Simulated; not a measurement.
C2H7AlS2: molecular dynamics (part 1 of 3)

The run: molecular dynamics of C2H7AlS2. Method and program: RKS BLYP-d4/6-31G*.

The geometry comes from this level: PBE0-D4/def2-TZVP. Figures and captions count atoms from 1; the log counts them from 0 in places.

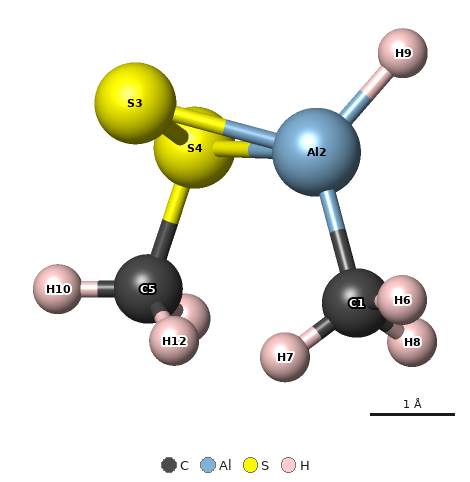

Fig. 1: The structure as given in the input (ball-and-stick view, seen at a tilt; atoms are numbered from 1 in the order of the input). Sticks mark near contacts.

**The input**
```yaml
crystal:
  periodic: [false, false, false]
  atoms:
    - {symbol: C, position_ang: [-1.248614, 1.061588, 0.818797]}
    - {symbol: Al, position_ang: [-0.202746, -0.459766, 1.458000]}
    - {symbol: S, position_ang: [2.033726, -0.453639, 1.152009]}
    - {symbol: S, position_ang: [1.026184, -1.558804, -0.286525]}
    - {symbol: C, position_ang: [0.928868, -0.457318, -1.712549]}
    - {symbol: H, position_ang: [-1.666520, 1.603745, 1.673825]}
    - {symbol: H, position_ang: [-0.663520, 1.777142, 0.236502]}
    - {symbol: H, position_ang: [-2.097253, 0.734962, 0.209231]}
    - {symbol: H, position_ang: [-0.755823, -1.529579, 2.484939]}
    - {symbol: H, position_ang: [1.931710, -0.309062, -2.110697]}
    - {symbol: H, position_ang: [0.305927, -0.960610, -2.455003]}
    - {symbol: H, position_ang: [0.484961, 0.496240, -1.434531]}
basis:
  gaussian: {orbitals: "6-31G*"}
hamiltonian: {xc: {name: BLYP}, dispersion: d4}
md: {timestep: 0.5 fs, n_steps: 50, ensemble: nvt_langevin, temperature: 1000, initial_velocities: maxwell_boltzmann, friction: 0.01, seed: 39}
```

Command:
```bash
dft run in.yaml --threads 4 --pin off --events-out ev --progress --plain --max-ram 10444MiB
```

**The program's output**
```
Functional definition: BLYP
  name "BLYP"
  cite "Becke, Phys. Rev. A 38, 3098 (1988) doi:10.1103/PhysRevA.38.3098"
  cite "Lee, Yang & Parr, Phys. Rev. B 37, 785 (1988) doi:10.1103/PhysRevB.37.785"
  parameter beta = 0.0042
  parameter a = 0.04918
  parameter b = 0.132
  parameter c = 0.2533
  parameter d = 0.349
  exchange = b88_x(beta = beta)
  correlation = lyp_c(a = a, b = b, c = c, d = d)
1274 factors; their error is unknown
mean field evaluation 1: about -30442.1934 eV, gradient 7.0e1 eV
mean field evaluation 2: about -30424.2329 eV, gradient 9.9e1 eV
mean field evaluation 4: about -30453.9399 eV, gradient 5.4e0 eV
mean field evaluation 8: about -30454.0331 eV, gradient 2.1e-1 eV
mean field evaluation 16: about -30453.9639 eV, gradient 1.3e-3 eV
mean field -30453.96390586 eV, -1119.1625311024 hartree, gradient 4.0e-5 eV, S^2 0.000000; 0 other end points of the search recorded, 0 dependent functions left out
the calculation of the forces begins
reference -30453.96427221 eV, -1119.1625445654 hartree; 32, 32 occupied and 69, 69 virtual orbitals, 1274 factors
md step     0: t =     0.00 fs  T =   916.7 K  F+E_penalty+E_count = -30454.67141319 eV  E_kin = 1.421860 eV  (29 SCF iters)
these checks for a lower state are left out or cut short: starts, cluster_reference, orbital_swaps, neighbouring_geometries, increment
1274 factors; their error is unknown
mean field -30453.92568426 eV, -1119.1611264843 hartree, gradient 1.3e-5 eV, S^2 0.000000; 0 other end points of the search recorded, 0 dependent functions left out
the calculation of the forces begins
reference -30453.92605007 eV, -1119.1611399276 hartree; 32, 32 occupied and 69, 69 virtual orbitals, 1274 factors
md step     1: t =     0.50 fs  T =   898.2 K  F+E_penalty+E_count = -30454.63282219 eV  E_kin = 1.393152 eV  (31 SCF iters, 3 dispersion substeps)
[... from here on the SCF iterations and repeated set-up lines of each step are left out, up to the last step ...]
md step     2: t =     1.00 fs  T =   859.4 K  F+E_penalty+E_count = -30454.56244593 eV  E_kin = 1.333074 eV  (31 SCF iters, 3 dispersion substeps)
md step     3: t =     1.50 fs  T =   812.0 K  F+E_penalty+E_count = -30454.47273779 eV  E_kin = 1.259524 eV  (31 SCF iters, 3 dispersion substeps)
md step     4: t =     2.00 fs  T =   747.5 K  F+E_penalty+E_count = -30454.38786643 eV  E_kin = 1.159516 eV  (31 SCF iters, 3 dispersion substeps)
md step     5: t =     2.50 fs  T =   750.0 K  F+E_penalty+E_count = -30454.34241970 eV  E_kin = 1.163412 eV  (31 SCF iters, 3 dispersion substeps)
md step     6: t =     3.00 fs  T =   747.7 K  F+E_penalty+E_count = -30454.34763868 eV  E_kin = 1.159771 eV  (31 SCF iters, 3 dispersion substeps)
md step     7: t =     3.50 fs  T =   788.7 K  F+E_penalty+E_count = -30454.38237517 eV  E_kin = 1.223297 eV  (31 SCF iters, 3 dispersion substeps)
md step     8: t =     4.00 fs  T =   855.8 K  F+E_penalty+E_count = -30454.42279756 eV  E_kin = 1.327476 eV  (30 SCF iters, 3 dispersion substeps)
md step     9: t =     4.50 fs  T =   864.2 K  F+E_penalty+E_count = -30454.44890028 eV  E_kin = 1.340498 eV  (31 SCF iters, 3 dispersion substeps)
md step    10: t =     5.00 fs  T =   833.3 K  F+E_penalty+E_count = -30454.44689684 eV  E_kin = 1.292489 eV  (31 SCF iters, 3 dispersion substeps)
md step    11: t =     5.50 fs  T =   811.7 K  F+E_penalty+E_count = -30454.41465491 eV  E_kin = 1.259034 eV  (31 SCF iters, 3 dispersion substeps)
md step    12: t =     6.00 fs  T =   840.4 K  F+E_penalty+E_count = -30454.35817898 eV  E_kin = 1.303526 eV  (31 SCF iters, 3 dispersion substeps)
md step    13: t =     6.50 fs  T =   796.1 K  F+E_penalty+E_count = -30454.29072728 eV  E_kin = 1.234908 eV  (31 SCF iters, 3 dispersion substeps)
md step    14: t =     7.00 fs  T =   778.7 K  F+E_penalty+E_count = -30454.23077818 eV  E_kin = 1.207903 eV  (31 SCF iters, 3 dispersion substeps)
md step    15: t =     7.50 fs  T =   757.2 K  F+E_penalty+E_count = -30454.18903742 eV  E_kin = 1.174455 eV  (32 SCF iters, 3 dispersion substeps)
md step    16: t =     8.00 fs  T =   727.3 K  F+E_penalty+E_count = -30454.16796384 eV  E_kin = 1.128065 eV  (32 SCF iters, 3 dispersion substeps)
md step    17: t =     8.50 fs  T =   740.9 K  F+E_penalty+E_count = -30454.16921284 eV  E_kin = 1.149236 eV  (31 SCF iters, 3 dispersion substeps)
md step    18: t =     9.00 fs  T =   722.8 K  F+E_penalty+E_count = -30454.18902436 eV  E_kin = 1.121186 eV  (30 SCF iters, 3 dispersion substeps)
md step    19: t =     9.50 fs  T =   718.3 K  F+E_penalty+E_count = -30454.22173850 eV  E_kin = 1.114243 eV  (31 SCF iters, 3 dispersion substeps)
md step    20: t =    10.00 fs  T =   800.3 K  F+E_penalty+E_count = -30454.25788853 eV  E_kin = 1.241328 eV  (31 SCF iters, 3 dispersion substeps)
md step    21: t =    10.50 fs  T =   808.5 K  F+E_penalty+E_count = -30454.28412843 eV  E_kin = 1.254004 eV  (31 SCF iters, 3 dispersion substeps)
md step    22: t =    11.00 fs  T =   838.3 K  F+E_penalty+E_count = -30454.29485362 eV  E_kin = 1.300272 eV  (31 SCF iters, 3 dispersion substeps)
md step    23: t =    11.50 fs  T =   840.7 K  F+E_penalty+E_count = -30454.28385235 eV  E_kin = 1.304031 eV  (31 SCF iters, 3 dispersion substeps)
md step    24: t =    12.00 fs  T =   832.4 K  F+E_penalty+E_count = -30454.24856196 eV  E_kin = 1.291170 eV  (31 SCF iters, 3 dispersion substeps)
md step    25: t =    12.50 fs  T =   836.8 K  F+E_penalty+E_count = -30454.19676831 eV  E_kin = 1.297952 eV  (32 SCF iters, 3 dispersion substeps)
md step    26: t =    13.00 fs  T =   836.3 K  F+E_penalty+E_count = -30454.14372385 eV  E_kin = 1.297211 eV  (32 SCF iters, 3 dispersion substeps)
md step    27: t =    13.50 fs  T =   780.7 K  F+E_penalty+E_count = -30454.11547672 eV  E_kin = 1.210979 eV  (32 SCF iters, 3 dispersion substeps)
md step    28: t =    14.00 fs  T =   776.0 K  F+E_penalty+E_count = -30454.11971705 eV  E_kin = 1.203746 eV  (32 SCF iters, 3 dispersion substeps)
md step    29: t =    14.50 fs  T =   742.0 K  F+E_penalty+E_count = -30454.14657728 eV  E_kin = 1.150927 eV  (32 SCF iters, 3 dispersion substeps)
md step    30: t =    15.00 fs  T =   699.6 K  F+E_penalty+E_count = -30454.18909020 eV  E_kin = 1.085233 eV  (32 SCF iters, 3 dispersion substeps)
md step    31: t =    15.50 fs  T =   770.1 K  F+E_penalty+E_count = -30454.23415640 eV  E_kin = 1.194500 eV  (32 SCF iters, 3 dispersion substeps)
md step    32: t =    16.00 fs  T =   786.6 K  F+E_penalty+E_count = -30454.26231449 eV  E_kin = 1.220166 eV  (32 SCF iters, 3 dispersion substeps)
md step    33: t =    16.50 fs  T =   822.7 K  F+E_penalty+E_count = -30454.25985358 eV  E_kin = 1.276102 eV  (32 SCF iters, 3 dispersion substeps)
md step    34: t =    17.00 fs  T =   753.1 K  F+E_penalty+E_count = -30454.22934352 eV  E_kin = 1.168090 eV  (32 SCF iters, 3 dispersion substeps)
md step    35: t =    17.50 fs  T =   743.6 K  F+E_penalty+E_count = -30454.18272239 eV  E_kin = 1.153359 eV  (32 SCF iters, 3 dispersion substeps)
md step    36: t =    18.00 fs  T =   723.2 K  F+E_penalty+E_count = -30454.12871292 eV  E_kin = 1.121734 eV  (32 SCF iters, 3 dispersion substeps)
md step    37: t =    18.50 fs  T =   659.2 K  F+E_penalty+E_count = -30454.08047082 eV  E_kin = 1.022546 eV  (30 SCF iters, 3 dispersion substeps)
md step    38: t =    19.00 fs  T =   671.4 K  F+E_penalty+E_count = -30454.05138602 eV  E_kin = 1.041366 eV  (31 SCF iters, 3 dispersion substeps)
md step    39: t =    19.50 fs  T =   668.0 K  F+E_penalty+E_count = -30454.04328328 eV  E_kin = 1.036118 eV  (32 SCF iters, 3 dispersion substeps)
md step    40: t =    20.00 fs  T =   669.2 K  F+E_penalty+E_count = -30454.05200184 eV  E_kin = 1.038041 eV  (32 SCF iters, 3 dispersion substeps)
md step    41: t =    20.50 fs  T =   715.8 K  F+E_penalty+E_count = -30454.08024560 eV  E_kin = 1.110236 eV  (32 SCF iters, 3 dispersion substeps)
md step    42: t =    21.00 fs  T =   721.0 K  F+E_penalty+E_count = -30454.12230937 eV  E_kin = 1.118334 eV  (32 SCF iters, 3 dispersion substeps)
md step    43: t =    21.50 fs  T =   774.7 K  F+E_penalty+E_count = -30454.16830375 eV  E_kin = 1.201628 eV  (32 SCF iters, 3 dispersion substeps)
md step    44: t =    22.00 fs  T =   747.1 K  F+E_penalty+E_count = -30454.20270814 eV  E_kin = 1.158851 eV  (32 SCF iters, 3 dispersion substeps)
md step    45: t =    22.50 fs  T =   753.1 K  F+E_penalty+E_count = -30454.21485587 eV  E_kin = 1.168169 eV  (32 SCF iters, 3 dispersion substeps)
md step    46: t =    23.00 fs  T =   746.5 K  F+E_penalty+E_count = -30454.20132189 eV  E_kin = 1.157970 eV  (32 SCF iters, 3 dispersion substeps)
md step    47: t =    23.50 fs  T =   746.7 K  F+E_penalty+E_count = -30454.16629866 eV  E_kin = 1.158159 eV  (32 SCF iters, 3 dispersion substeps)
md step    48: t =    24.00 fs  T =   696.9 K  F+E_penalty+E_count = -30454.12079101 eV  E_kin = 1.081007 eV  (32 SCF iters, 3 dispersion substeps)
md step    49: t =    24.50 fs  T =   666.7 K  F+E_penalty+E_count = -30454.08140849 eV  E_kin = 1.034124 eV  (32 SCF iters, 3 dispersion substeps)
these checks for a lower state are left out or cut short: starts, cluster_reference, orbital_swaps, neighbouring_geometries, increment
1274 factors; their error is unknown
mean field -30453.39895142 eV, -1119.1417694096 hartree, gradient 1.3e-5 eV, S^2 0.000000; 0 other end points of the search recorded, 0 dependent functions left out
the calculation of the forces begins
reference -30453.39931747 eV, -1119.1417828617 hartree; 32, 32 occupied and 69, 69 virtual orbitals, 1274 factors
1274 factors; their error is unknown
mean field evaluation 416: about -30452.4510 eV, gradient 1.7e1 eV
mean field -30453.39895142 eV, -1119.1417694096 hartree, gradient 1.5e-5 eV, S^2 0.000000; 1 other end points of the search recorded, 0 dependent functions left out
the calculation of the forces begins
reference -30453.39931747 eV, -1119.1417828617 hartree; 32, 32 occupied and 69, 69 virtual orbitals, 1274 factors
md step    50: t =    25.00 fs  T =   663.5 K  F+E_penalty+E_count = -30454.06512991 eV  E_kin = 1.029195 eV  (31 SCF iters, 3 dispersion substeps)
```

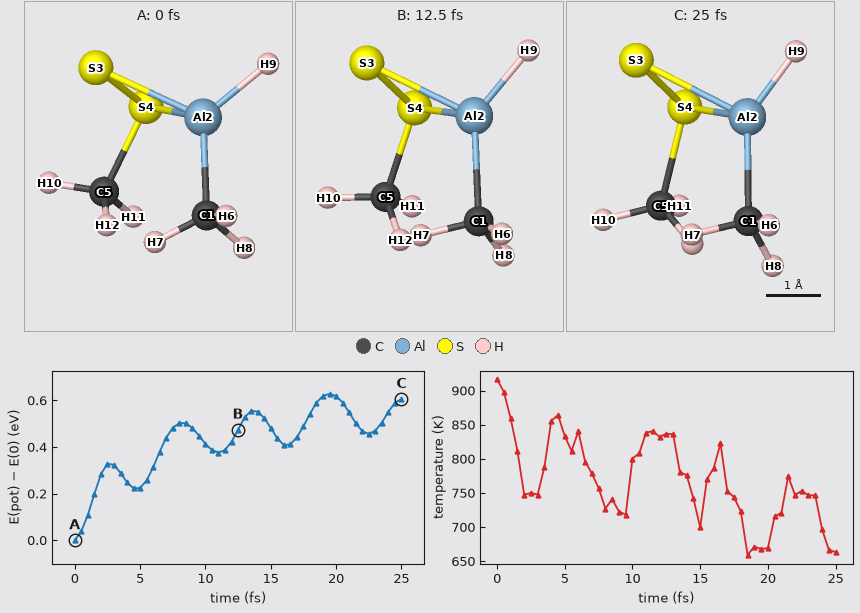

Fig. 2: Frames of the molecular dynamics (ball-and-stick, seen at a tilt) above the curves, on which the letters mark them. The trajectory kept here has 51 frames over 25 fs. The temperature starts at 917 K, ranges from 659 to 917 K and averages 737 K over the second half. The potential energy ends 0.606 eV above its first value. After an unweighted best fit of the last frame on the first, the root-mean-square displacement is 0.39 Å, and H12 has moved furthest (0.73 Å).

```
Total energy: -30454.06549596 eV, -1119.1662644697 hartree
Atom 0 at    -1.294375     1.086385     0.904580 Å, force     1.631225    -1.084727    -2.162722 eV/Å
Atom 1 at    -0.284916    -0.647945     1.400788 Å, force     0.429903     1.072466    -0.778976 eV/Å
Atom 2 at     2.081514    -0.673189     1.290444 Å, force    -0.563856     0.471178    -0.643183 eV/Å
Atom 3 at     1.080550    -1.462245    -0.481426 Å, force    -0.112102     0.457182    -0.313595 eV/Å
Atom 4 at     0.658875    -0.224675    -1.934561 Å, force     0.550523     1.034363     1.350235 eV/Å
Atom 5 at    -1.774402     1.503137     1.714574 Å, force    -1.695557     0.759176     2.409172 eV/Å
Atom 6 at    -0.502729     1.847146     0.736564 Å, force     0.070524    -0.236731    -0.433434 eV/Å
Atom 7 at    -2.011817     1.128274     0.030343 Å, force     0.640991    -0.330360     0.601880 eV/Å
Atom 8 at    -0.503309    -1.930951     2.208159 Å, force    -0.669384    -0.565598     0.483449 eV/Å
Atom 9 at     1.487957     0.435721    -2.289052 Å, force    -0.239622    -0.367935     0.634712 eV/Å
Atom 10 at     0.474962    -0.935256    -2.693273 Å, force    -0.426494    -1.090891    -1.224742 eV/Å
Atom 11 at    -0.259192     0.353680    -1.712987 Å, force     0.383851    -0.118123     0.077203 eV/Å
Dipole moment:    -0.376483     0.314216    -0.491388 e Å
```

**Trajectory as extended XYZ (Å, eV, eV/Å), 38 of the 51 frames kept, from step=0 to step=50**
```
12
Properties=species:S:1:pos:R:3:forces:R:3 step=0 time_fs=0.0 energy=-30454.67141 temperature=916.7
C    -1.2486    1.0616    0.8188    0.0783  -0.1007   0.0053
Al   -0.2027   -0.4598    1.4580   -0.2889  -0.0069   0.3261
S     2.0337   -0.4536    1.1520    0.9197   0.5936   0.7937
S     1.0262   -1.5588   -0.2865   -0.3622  -1.3179  -0.2204
C     0.9289   -0.4573   -1.7125   -0.0475   0.2944  -0.4155
H    -1.6665    1.6037    1.6738   -0.1286   0.1797   0.2463
H    -0.6635    1.7771    0.2365    0.1556   0.2308  -0.1840
H    -2.0973    0.7350    0.2092   -0.2636  -0.0774  -0.1934
H    -0.7558   -1.5296    2.4849   -0.0383  -0.1030   0.0723
H     1.9317   -0.3091   -2.1107    0.2963   0.0917  -0.1692
H     0.3059   -0.9606   -2.4550   -0.1889  -0.1121  -0.2692
H     0.4850    0.4962   -1.4345   -0.1319   0.3277   0.0079
12
Properties=species:S:1:pos:R:3:forces:R:3 step=1 time_fs=0.5 energy=-30454.63282 temperature=898.2
C    -1.2509    1.0667    0.8235   -0.0406  -0.9405  -0.3788
Al   -0.2024   -0.4643    1.4559   -0.3549   0.0140   0.3938
S     2.0345   -0.4579    1.1549    0.9493   0.6329   0.8015
S     1.0283   -1.5521   -0.2887   -0.3710  -1.4154  -0.1975
C     0.9232   -0.4558   -1.7123    0.2910   0.6269  -0.2244
H    -1.6755    1.5974    1.6546   -0.4104   0.5274   0.8300
H    -0.6670    1.7673    0.2519    0.4668   0.6004  -0.4764
H    -2.0928    0.7329    0.1976   -0.1233  -0.0319  -0.0914
H    -0.7402   -1.5441    2.4883   -0.0363  -0.0546   0.0207
H     1.9246   -0.3063   -2.1227    0.2218   0.1515  -0.0506
H     0.3243   -0.9641   -2.4501   -0.5433  -0.3497  -0.5758
H     0.4639    0.4954   -1.4377   -0.0490   0.2390  -0.0512
12
Properties=species:S:1:pos:R:3:forces:R:3 step=3 time_fs=1.5 energy=-30454.47274 temperature=812.0
C    -1.2555    1.0768    0.8309   -0.1944  -2.5632  -1.2027
Al   -0.2016   -0.4735    1.4512   -0.4966   0.0674   0.5380
S     2.0360   -0.4664    1.1613    1.0095   0.7099   0.8132
S     1.0330   -1.5393   -0.2924   -0.3895  -1.5891  -0.1815
C     0.9120   -0.4528   -1.7127    1.0172   1.2927   0.0662
H    -1.6934    1.5917    1.6179   -1.0366   1.2059   1.9652
H    -0.6708    1.7536    0.2796    1.0487   1.2497  -1.0122
H    -2.0854    0.7279    0.1726    0.1834   0.0959   0.1479
H    -0.7092   -1.5720    2.4957   -0.0350   0.0447  -0.0856
H     1.9159   -0.2969   -2.1461   -0.0493   0.2288   0.2329
H     0.3608   -0.9726   -2.4469   -1.1488  -0.7918  -1.1144
H     0.4257    0.4953   -1.4452    0.0915   0.0491  -0.1671
12
Properties=species:S:1:pos:R:3:forces:R:3 step=4 time_fs=2.0 energy=-30454.38787 temperature=747.5
C    -1.2574    1.0810    0.8340   -0.2362  -3.1895  -1.5473
Al   -0.2009   -0.4785    1.4489   -0.5669   0.0974   0.6124
S     2.0367   -0.4704    1.1646    1.0413   0.7469   0.8185
S     1.0353   -1.5334   -0.2939   -0.3967  -1.6559  -0.1845
C     0.9067   -0.4509   -1.7134    1.2239   1.4759   0.0857
H    -1.7055    1.5925    1.6015   -1.2941   1.4695   2.3899
H    -0.6692    1.7486    0.2908    1.2602   1.4750  -1.1948
H    -2.0824    0.7267    0.1606    0.3267   0.1529   0.2521
H    -0.6923   -1.5853    2.4996   -0.0400   0.0881  -0.1330
H     1.9116   -0.2922   -2.1561   -0.1564   0.2633   0.3475
H     0.3751   -0.9812   -2.4478   -1.3024  -0.8985  -1.2312
H     0.4079    0.4950   -1.4503    0.1405  -0.0252  -0.2152
```

Cost: the run behind this (12 atoms in its input) took 67 s of wall time on 4 threads of Arm Neoverse V1. The host was shared, so the time is rough. The program was a development build.
